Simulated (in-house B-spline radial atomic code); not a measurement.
# Ne: a scan of exact exchange under G0W0

How do the highest level of Ne and its G0W0 correction move as exact exchange is mixed into PBE?

The numbers are computed with an in-house B-spline radial atomic code, version 1 (RPA, second order, AC-SOSEX and G0W0 (contour deformation) on a non-relativistic mean field, all electrons; no spin-orbit coupling, Breit or QED terms), except any that are marked as measured or tabulated.

**1. The atom as given**

* element: neon (Z = 10)
* charge: 0
* electrons: 10
* configuration: [He] 2s2 2p6
* Hamiltonian: non-relativistic, point nucleus
* shares of exact exchange: 0.00, 0.10, 0.20, 0.30, 0.40, 0.50, 0.60, 0.70, 0.80, 0.90, 1.00

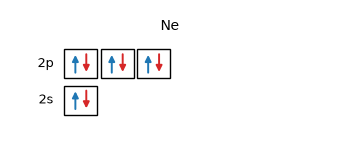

Outer shells as boxes.

**2. Run with 0 % exact exchange**

Settings, as recorded:

```ini
Z = 10
electrons = 10.0
configuration = [He] 2s2 2p6
hamiltonian = nr
method = pbeh
lmax = 9
exact_exchange_fraction = 0.0
spin_polarised = False
box_radius = 40.0
intervals = 51
```

Run with:

```sh
$ python run_gw.py task.json out
```

The settings of every run stand in task.json; they run in order.

Further steps of the session: Run with 10 % exact exchange; Run with 20 % exact exchange; Run with 30 % exact exchange; Run with 40 % exact exchange; Run with 50 % exact exchange; Run with 60 % exact exchange; Run with 70 % exact exchange; Run with 80 % exact exchange; Run with 90 % exact exchange; Run with 100 % exact exchange.

Before running it: what results should come out? Wanted: highest level, mean field; highest level, G0W0; RPA correlation energy; RPA+SOSEX.

As calculated:

| quantity | value |
| --- | --- |
| highest level, mean field (range over the runs) | -24.22 to -13.35 eV |
| highest level, G0W0 (range over the runs) | -21.78 to -20.58 eV |
| RPA correlation energy | -0.6072 to -0.5168 hartree |
| RPA+SOSEX | -0.3811 to -0.3236 hartree |
| measured ionisation energy (2p shell) | 21.565 eV (NIST Atomic Spectra Database, ionization energies) |
| G0W0 removal energy less that value | -0.982 to +0.215 eV |

What this shows: The starts spread the highest level over 10.9 eV; after G0W0 1.2 eV remain, 11 % of that. Without exact exchange the level is bound too weakly, and G0W0 lowers it by 7.2 eV. The correction changes sign near 77 % exact exchange, where the start's level already equals its G0W0 level. The RPA energy is largest in size at 0 % exact exchange and smallest at 100 % exact exchange, 15 % apart; over the runs it loosely follows the gap of the start, as smaller excitation energies give more correlation. The measured ionisation energy is 21.565 eV; G0W0 misses it by -0.041 eV at best (at 50 % exact exchange) and -0.98 eV at worst (at 0 % exact exchange).

**Sources of the measured values.**

From NIST Atomic Spectra Database, ionization energies: ionisation energy of Ne 21.5645 eV.

Run times: 11 timed runs behind this needed 0.5 s of wall time each, on one thread (processor not recorded).
